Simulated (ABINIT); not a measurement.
Hubbard response calculation of CrAuS₂ (part 1 of 3)

- system: CrAuS₂ (4 atoms in the cell)
- method: Kohn-Sham DFT of a periodic cell, BLYP, DFT+U, JTH PAW PBE v2.0, spin-polarised (ABINIT 10.8.3)

The structure derives from an entry of the Crystallography Open Database.

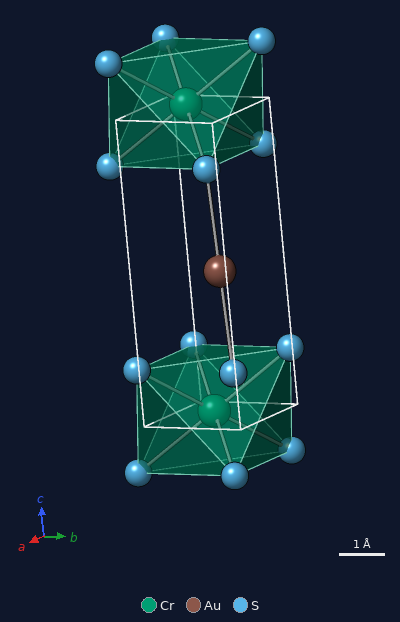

Fig. 1: The structure (polyhedral view of the reduced cell, seen slightly off an axis; polyhedra are completed across the faces of the cell).

The input
```
ndtset 2

pp_dirpath "./"
pseudos "Cr.GGA_PBE-JTH.xml, Au.GGA_PBE-JTH.xml, S.GGA_PBE-JTH.xml"

structure "poscar:POSCAR"
natom 4

ecut 462.593566 eV
pawecutdg 34.0
pawxcdev 0

kptopt 2
ngkpt 4 4 4
nshiftk 1
shiftk 0.0 0.0 0.0

ixc -106131

nband 24
occopt 3
tsmear 0.272 eV

nsppol 2
spinat
     0.0000000000     0.0000000000     3.0000000000
     0.0000000000     0.0000000000     0.0000000000
     0.0000000000     0.0000000000     0.0000000000
     0.0000000000     0.0000000000     0.0000000000
nsym 1

usepawu 1
lpawu 2 -1 -1
upawu 0.0 0.0 0.0 eV
jpawu 0.0 0.0 0.0 eV
dmatpuopt 1

nstep 120
diemixmag 2.0
tolvrs 1.0e-9

prteig 0
prtebands 0
prtden 0
prtwf 0

irdwfk 1
macro_uj 4
pawujat 1
pawujv1 -0.1 eV
pawujv2 0.1 eV
```

File POSCAR
```
CrAuS2
1.0
    1.7411500000      1.0052534212      7.1543333333
   -1.7411500000      1.0052534212      7.1543333333
    0.0000000000     -2.0105068424      7.1543333333
Cr Au S
1 1 2
Direct
    0.6667333333      0.6667333333      0.6667333333  Cr
    0.1673000000      0.1673000000      0.1673000000  Au
    0.2747000000      0.2747000000      0.2747000000  S
    0.0597000000      0.0597000000      0.0597000000  S
```

File gs.abi
```
pp_dirpath "./"
pseudos "Cr.GGA_PBE-JTH.xml, Au.GGA_PBE-JTH.xml, S.GGA_PBE-JTH.xml"

structure "poscar:POSCAR"
natom 4

ecut 462.593566 eV
pawecutdg 34.0
pawxcdev 0

kptopt 2
ngkpt 4 4 4
nshiftk 1
shiftk 0.0 0.0 0.0

ixc -106131

nband 24
occopt 3
tsmear 0.272 eV

nsppol 2
spinat
     0.0000000000     0.0000000000     3.0000000000
     0.0000000000     0.0000000000     0.0000000000
     0.0000000000     0.0000000000     0.0000000000
     0.0000000000     0.0000000000     0.0000000000
nsym 1

usepawu 1
lpawu 2 -1 -1
upawu 0.0 0.0 0.0 eV
jpawu 0.0 0.0 0.0 eV
dmatpuopt 1

nstep 120
diemixmag 2.0
tolvrs 1.0e-9

prteig 0
prtebands 0
prtden 0
```

Hardware: 1 thread of Arm Neoverse V1, 24 GiB of memory available, shared host.

Launch command:
```bash
abinit gs.abi > log 2>&1
ln -s gso_WFK runi_DS1_WFK
ln -s gso_WFK runi_DS2_WFK
abinit run.abi > log 2>&1
lruj runo_DS1_LRUJ.nc runo_DS2_LRUJ.nc > lruj.log 2>&1
```

Log
```
.Version 10.8.3 of ABINIT
 DATASET    1 : space group P1 (#  1); Bravais aP (primitive triclinic)
================================================================================
 Values of the parameters that define the memory need for DATASET  1.
     intxc =       0    ionmov =       0      iscf =      17    lmnmax =      18
     lnmax =       6     mgfft =      54  mpssoang =       3    mqgrid =    3001
     natom =       4  nloc_mem =       2    nspden =       2   nspinor =       1
    nsppol =       2      nsym =       1    n1xccc =       1    ntypat =       3
    occopt =       3   xclevel =       2
       mpw =        1712          nfft =      157464          nkpt =          36
 PAW method is used; the additional fine FFT grid is defined by:
   mgfftf=        75    nfftf =    421875
================================================================================
================================================================================

 DATASET    2 : space group P1 (#  1); Bravais aP (primitive triclinic)
================================================================================
 Values of the parameters that define the memory need for DATASET  2.
     intxc =       0    ionmov =       0      iscf =      17    lmnmax =      18
     lnmax =       6     mgfft =      54  mpssoang =       3    mqgrid =    3001
     natom =       4  nloc_mem =       2    nspden =       2   nspinor =       1
    nsppol =       2      nsym =       1    n1xccc =       1    ntypat =       3
    occopt =       3   xclevel =       2
       mpw =        1712          nfft =      157464          nkpt =          36
 PAW method is used; the additional fine FFT grid is defined by:
   mgfftf=        75    nfftf =    421875
================================================================================
================================================================================

--------------------------------------------------------------------------------
------------- Echo of variables that govern the present computation ------------
--------------------------------------------------------------------------------
 -outvars: echo values of preprocessed input variables --------
            acell      1.0000000000E+00  1.0000000000E+00  1.0000000000E+00 Bohr
              amu      5.19961000E+01  1.96966540E+02  3.20660000E+01
         atvshift1      -0.00367   -0.00367   -0.00367   -0.00367   -0.00367
                         0.00367    0.00367    0.00367    0.00367    0.00367
                         0.00000    0.00000    0.00000    0.00000    0.00000
                         0.00000    0.00000    0.00000    0.00000    0.00000
                         0.00000    0.00000    0.00000    0.00000    0.00000
                         0.00000    0.00000    0.00000    0.00000    0.00000
                         0.00000    0.00000    0.00000    0.00000    0.00000
                         0.00000    0.00000    0.00000    0.00000    0.00000
         atvshift2       0.00367    0.00367    0.00367    0.00367    0.00367
                        -0.00367   -0.00367   -0.00367   -0.00367   -0.00367
                         0.00000    0.00000    0.00000    0.00000    0.00000
                         0.00000    0.00000    0.00000    0.00000    0.00000
                         0.00000    0.00000    0.00000    0.00000    0.00000
                         0.00000    0.00000    0.00000    0.00000    0.00000
                         0.00000    0.00000    0.00000    0.00000    0.00000
                         0.00000    0.00000    0.00000    0.00000    0.00000
           diemix      4.50000000E-01
        diemixmag      2.00000000E+00
        dmatpuopt           1
             ecut      1.70000000E+01 Hartree
           irdwfk           1
              ixc     -106131
           jdtset        1    2
           kptopt           2
         kptrlatt        4    0    0      0    4    0      0    0    4
          kptrlen      2.63223732E+01
            lpawu           2      -1      -1
         macro_uj        4
            natom           4
            nband          24
        natvshift        5
           ndtset           2
            ngfft          54      54      54
          ngfftdg          75      75      75
             nkpt          36
           nspden           2
           nsppol           2
            nstep         120
             nsym           1
           ntypat           3
           occopt           3
        pawecutdg      3.40000000E+01 Hartree
           pawujv1    -3.6749322176E-03 Hartree
           pawujv2     3.6749322176E-03 Hartree
         pawxcdev           0
           prtden           0
        prtebands           0
           prteig           0
            prtwf           0
            rprim      3.2902966441E+00  1.8996536532E+00  1.3519730613E+01
                      -3.2902966441E+00  1.8996536532E+00  1.3519730613E+01
                       0.0000000000E+00 -3.7993073064E+00  1.3519730613E+01
          spgroup           1
           spinat      0.0000000000E+00  0.0000000000E+00  3.0000000000E+00
                       0.0000000000E+00  0.0000000000E+00  0.0000000000E+00
                       0.0000000000E+00  0.0000000000E+00  0.0000000000E+00
                       0.0000000000E+00  0.0000000000E+00  0.0000000000E+00
           tolvrs      1.00000000E-09
           tsmear      9.99581563E-03 Hartree
            typat      1  2  3  3
          usepawu           1
           useylm           1
           xangst      9.0744075317E-17  4.4340709515E-17  1.4310097533E+01
                       4.1991260504E-19  7.1738203908E-18  3.5907599000E+00
                       2.0169230324E-17 -3.1659552197E-17  5.8958861000E+00
                       3.0557405751E-18 -3.1056017649E-18  1.2813411000E+00
            xcart      1.7148144990E-16  8.3791797212E-17  2.7042165172E+01
                       7.9351982034E-19  1.3556555815E-17  6.7855527949E+00
                       3.8114321483E-17 -5.9827882922E-17  1.1141609998E+01
                       5.7745127988E-18 -5.8687367917E-18  2.4213837529E+00
             xred      6.6673333330E-01  6.6673333330E-01  6.6673333330E-01
                       1.6730000000E-01  1.6730000000E-01  1.6730000000E-01
                       2.7470000000E-01  2.7470000000E-01  2.7470000000E-01
                       5.9700000000E-02  5.9700000000E-02  5.9700000000E-02
            znucl       24.00000   79.00000   16.00000

================================================================================

 chkinp: Checking input parameters for consistency, jdtset=   1.

 chkinp: Checking input parameters for consistency, jdtset=   2.

================================================================================
== DATASET  1 ==================================================================

--- !DatasetInfo
iteration_state: {dtset: 1, }
dimensions: {natom: 4, nkpt: 36, mband: 24, nsppol: 2, nspinor: 1, nspden: 2, mpw: 1712, }
cutoff_energies: {ecut:  17.0, pawecutdg:  34.0, }
electrons: {nelect:   3.70000000E+01, charge:   0.00000000E+00, occopt:   3.00000000E+00, tsmear:   9.99581563E-03, }
meta: {optdriver: 0, ionmov: 0, optcell: 0, iscf: 17, paral_kgb: 0, }
...

 Real(R)+Recip(G) space primitive vectors, cartesian coordinates (Bohr,Bohr^-1):
 R(1)=  3.2902966  1.8996537 13.5197306  G(1)=  0.1519620  0.0877353  0.0246553
 R(2)= -3.2902966  1.8996537 13.5197306  G(2)= -0.1519620  0.0877353  0.0246553
 R(3)=  0.0000000 -3.7993073 13.5197306  G(3)=  0.0000000 -0.1754706  0.0246553
 Unit cell volume ucvol=  5.0702430E+02 bohr^3
 Angles (23,13,12)=  2.71000696E+01  2.71000696E+01  2.71000696E+01 degrees

 Coarse grid specifications (used for wave-functions):

 getcut: wavevector=  0.0000  0.0000  0.0000  ngfft=  54  54  54
         ecut(hartree)=     17.000   => boxcut(ratio)=   2.07173

 Fine grid specifications (used for densities):

 getcut: wavevector=  0.0000  0.0000  0.0000  ngfft=  75  75  75
         ecut(hartree)=     34.000   => boxcut(ratio)=   2.00751

--- Pseudopotential description ------------------------------------------------
- pspini: atom type   1  psp file is ./Cr.GGA_PBE-JTH.xml
 Pseudopotential format is: paw10
 basis_size (lnmax)=  6 (lmn_size= 18), orbitals=   0   0   1   1   2   2
 Spheres core radius: rc_sph= 2.10817612
 Shapefunction is SIN type: shapef(r)=[sin(pi*r/rshp)/(pi*r/rshp)]**2
 Radius for shape functions =  1.80035846
 Compensation charge density is not taken into account in XC energy/potential

- pspini: atom type   2  psp file is ./Au.GGA_PBE-JTH.xml
 Pseudopotential format is: paw10
 basis_size (lnmax)=  6 (lmn_size= 18), orbitals=   0   0   1   1   2   2
 Spheres core radius: rc_sph= 2.50869560
 Shapefunction is SIN type: shapef(r)=[sin(pi*r/rshp)/(pi*r/rshp)]**2
 Radius for shape functions =  2.26305713
 Compensation charge density is not taken into account in XC energy/potential

- pspini: atom type   3  psp file is ./S.GGA_PBE-JTH.xml
 Pseudopotential format is: paw10
 basis_size (lnmax)=  4 (lmn_size=  8), orbitals=   0   0   1   1
 Spheres core radius: rc_sph= 1.90380259
 Shapefunction is SIN type: shapef(r)=[sin(pi*r/rshp)/(pi*r/rshp)]**2
 Radius for shape functions =  1.40128485
 Compensation charge density is not taken into account in XC energy/potential

   2.54131278E+03                                ecore*ucvol(ha*bohr**3)
--------------------------------------------------------------------------------

-inwffil : will read wavefunctions from disk file runi_DS1_WFK

 ******************************************
 DFT+U Method used: FLL
 ******************************************

================================================================================

--- !BeginCycle
iteration_state: {dtset: 1, }
solver: {iscf: 17, nstep: 120, nline: 4, wfoptalg: 10, }
tolerances: {tolvrs: 1.00E-09, }
...

     iter   Etot(hartree)      deltaE(h)  residm     nres2   difmagsph maxmagsph
 ETOT  1  -142.14672531996    -1.421E+02 3.283E-06 4.878E-02 2.535E+00 2.535E+00
 ETOT  2  -142.14673578895    -1.047E-05 2.445E-06 8.240E-03 1.918E-02 2.554E+00
 ETOT  3  -142.14675705633    -2.127E-05 3.787E-06 3.164E-03 9.181E-04 2.555E+00
 ETOT  4  -142.14675859694    -1.541E-06 3.456E-06 1.078E-03 2.481E-03 2.557E+00
 ETOT  5  -142.14676235189    -3.755E-06 2.132E-06 3.959E-04 6.233E-04 2.558E+00
 ETOT  6  -142.14676117181     1.180E-06 2.352E-06 9.814E-05 8.233E-04 2.559E+00
 ETOT  7  -142.14676183106    -6.593E-07 1.834E-06 2.278E-05 1.233E-04 2.559E+00
 ETOT  8  -142.14676191199    -8.093E-08 1.377E-06 3.813E-06 5.260E-05 2.559E+00
 ETOT  9  -142.14676192300    -1.101E-08 1.509E-06 2.547E-06 2.084E-05 2.559E+00
 ETOT 10  -142.14676191875     4.246E-09 1.111E-06 5.133E-07 2.095E-05 2.559E+00
 ETOT 11  -142.14676191941    -6.524E-10 1.255E-06 2.525E-07 2.452E-05 2.559E+00
 ETOT 12  -142.14676191962    -2.108E-10 9.296E-07 8.510E-08 3.257E-06 2.559E+00
 ETOT 13  -142.14676191958     3.843E-11 1.045E-06 2.627E-08 4.783E-06 2.559E+00
 ETOT 14  -142.14676191960    -2.419E-11 7.739E-07 1.307E-08 7.629E-07 2.559E+00
 ETOT 15  -142.14676191961    -9.493E-12 8.710E-07 7.022E-09 1.710E-06 2.559E+00
 ETOT 16  -142.14676191961    -1.819E-12 6.450E-07 1.989E-09 3.413E-07 2.559E+00
 ETOT 17  -142.14676191962    -3.268E-12 7.256E-07 6.519E-10 9.584E-08 2.559E+00

 At SCF step   17       nres2   =  6.52E-10 < tolvrs=  1.00E-09 =>converged.

 Cartesian components of stress tensor (hartree/bohr^3)
  sigma(1 1)= -2.36071308E-04  sigma(3 2)=  2.41827818E-13
  sigma(2 2)= -2.36071307E-04  sigma(3 1)= -6.68873148E-13
  sigma(3 3)= -3.17373985E-04  sigma(2 1)= -1.83909058E-11

--- !ResultsGS
iteration_state: {dtset: 1, }
comment   : Summary of ground state results
lattice_vectors:
- [  3.2902966,   1.8996537,  13.5197306, ]
- [ -3.2902966,   1.8996537,  13.5197306, ]
- [  0.0000000,  -3.7993073,  13.5197306, ]
lattice_lengths: [  14.04343,   14.04343,   14.04343, ]
lattice_angles: [ 27.100,  27.100,  27.100, ] # degrees, (23, 13, 12)
lattice_volume:   5.0702430E+02
convergence: {deltae: -3.268E-12, res2:  6.519E-10, residm:  7.256E-07, diffor: null, }
etotal    :  -1.42146762E+02
entropy   :   0.00000000E+00
fermie    :   2.38155407E-01
cartesian_stress_tensor: # hartree/bohr^3
- [ -2.36071308E-04,  -1.83909058E-11,  -6.68873148E-13, ]
- [ -1.83909058E-11,  -2.36071307E-04,   2.41827818E-13, ]
- [ -6.68873148E-13,   2.41827818E-13,  -3.17373985E-04, ]
pressure_GPa:   7.7428E+00
xred      :
- [  6.6673E-01,   6.6673E-01,   6.6673E-01, Cr]
- [  1.6730E-01,   1.6730E-01,   1.6730E-01, Au]
- [  2.7470E-01,   2.7470E-01,   2.7470E-01,  S]
- [  5.9700E-02,   5.9700E-02,   5.9700E-02,  S]
cartesian_forces: # hartree/bohr
- [ -1.28945839E-07,   1.66403877E-09,   2.62410213E-03, ]
- [  1.42767589E-08,  -1.88525086E-09,  -9.80041583E-04, ]
- [  5.46020708E-08,  -7.63875020E-10,  -6.89454016E-04, ]
- [  6.00670095E-08,   9.85087112E-10,  -9.54606528E-04, ]
force_length_stats: {min:   6.89454019E-04, max:   2.62410213E-03, mean:   1.31205107E-03, }
...

 Integrated electronic and magnetization densities in atomic spheres:
 ------------------------------------------------------------------------------------------------------------
 Radius=ratsph(iatom), smearing ratsm=  0.0000. Diff(up-dn)=approximate z local magnetic moment.
    Atom    Radius    up_density   dn_density  Total(up+dn)  Diff(up-dn)
    1 Cr   2.10818     7.309067     4.750226     12.059293     2.558841
    2 Au   2.50870     4.774741     4.762120      9.536861     0.012621
    3  S   1.90380     1.815517     1.849321      3.664838    -0.033804
    4  S   1.90380     1.808421     1.841418      3.649840    -0.032997
 ------------------------------------------------------------------------------------------------------------
  Sum:                15.707747    13.203086     28.910833     2.504661
 Total magnetization (from the atomic spheres):                2.504661
 Total magnetization (exact up - dn):                          2.799770

 ---------- DFT+U DATA ---------------------------------------------------

 ====== For Atom     1, occupations for correlated orbitals. lpawu =   2

 Atom   1. Occ. for lpawu and for spin  1 =   2.47233
 Atom   1. Occ. for lpawu and for spin  2 =   0.46343
 => On atom   1,  local Mag. for lpawu is       -2.008903

 == Occupation matrix for correlated orbitals:

 Occupation matrix for spin  1
     0.53555   -0.00000   -0.00000    0.16135    0.00000
    -0.00000    0.37885   -0.00000   -0.00000    0.16135
    -0.00000   -0.00000    0.64354    0.00000    0.00000
     0.16135   -0.00000    0.00000    0.37885   -0.00000
     0.00000    0.16135    0.00000   -0.00000    0.53555

 Occupation matrix for spin  2
     0.08021    0.00000   -0.00000   -0.04975    0.00000
     0.00000    0.12948   -0.00000    0.00000   -0.04975
    -0.00000   -0.00000    0.04405    0.00000    0.00000
    -0.04975    0.00000    0.00000    0.12948    0.00000
     0.00000   -0.04975    0.00000    0.00000    0.08021

 ---------- calculate U, (J) start ----------

 All pawujat  ok and equal to   1
 macro_uj=4 and nspden=2, Hunds J determination -- L. MacEnulty August 2021

*********************************************************************
************************  Linear Response J  ************************

 Info printed for perturbed atom:    1

  Perturbations         Magnetizations
 --------------- -----------------------------
    beta  [eV]     Unscreened      Screened
 --------------- -----------------------------
   0.0000000000   1.9473992510   1.9473992510
  -0.1000000000   2.0331855635   2.0089027268

                    Scalar response functions:
                    Chi0 [eV^-1]:     -0.42893
                    Chi [eV^-1]:      -0.61503
```

Run time: the ABINIT run behind this (4 atoms in its input) took 30 min (wall time) on one thread of Arm Neoverse V1. The machine was shared, so the time is rough.
